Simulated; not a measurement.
# Atoms in ZnGa₂S₄

ZnGa₂S₄, tetragonal, space group P4̄2m (No. 111), a = 5.158 Å and c = 5.325 Å. Cell and atoms were relaxed with PBEsol.

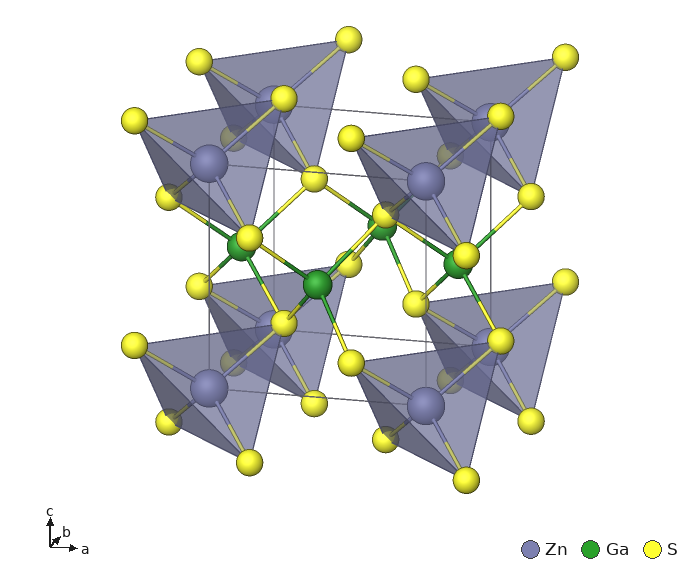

The Zn atoms sit inside the shaded polyhedra. The frame is the conventional cell. Atoms beyond the cell are drawn where they complete the neighbours of those inside.

Around each Zn lie four S, at the corners of a tetrahedron, 2.32 Å away. Around each Ga lie four S, at the corners of a tetrahedron, 2.29 Å away. No two ZnS₄ tetrahedra have an atom in common. The GaS₄ tetrahedra share corners with one another. Each S is bound to two Ga and one Zn. Taken together, the bonds run through the whole crystal in three dimensions.

With 1 formula unit in a cell of 141.7 Å³ the density is 3.90 g/cm³. The structure is taken as given: this run doesn't tell whether it is the form that the compound takes at room conditions.

Run time: 11 s on 4 threads of Intel Xeon Platinum 8488C (Sapphire Rapids), shared host (cell relaxation, PBEsol, ZnGa2S4, 7 atoms, k-mesh 6×6×5, cutoff 420 eV).
